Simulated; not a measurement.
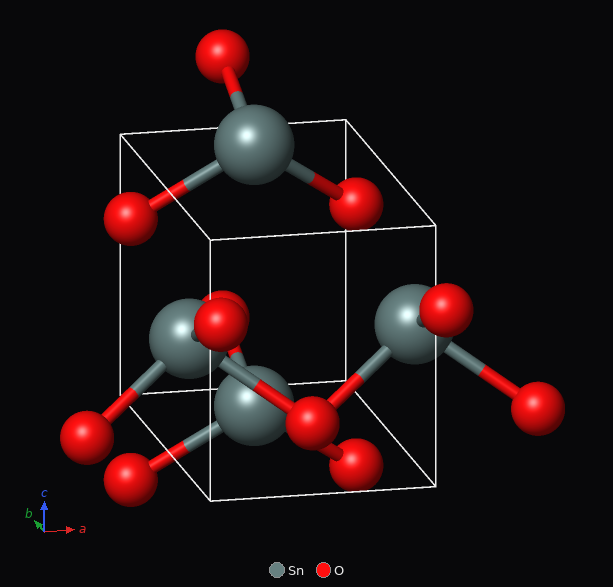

Ball-and-stick model, viewed slightly off an axis. The lines enclose the conventional unit cell; boundary atoms appear with their images. Some neighbours outside the box are added.

SnO, space group Pmn2_1 (No. 31), a = 3.35 Å, b = 5.71 Å, c = 3.92 Å, α = 90.00°, β = 90.00°, γ = 90.00°.

Method used: DFT PBE+D3(BJ), scalar-relativistic, plane waves, PAW. It ran with a basis cut at 420 eV, k-mesh 8×6×6, Gaussian smearing of 0.02 eV, no spin polarisation.

> Is the electronic structure metallic or gapped?

A semiconductor at this level, with a gap of 1.31 eV on the k-mesh (the true edges may lie between mesh points, so the gap can be somewhat smaller).

The cell started as a structure listed in the Materials Project. Earlier steps of the study may have refined or changed the cell and positions. It was run through an electronic-structure code as a DFT input.

The run behind this (4 atoms in its input) took 19 s of wall time on one thread (processor not recorded). The program was a development build.
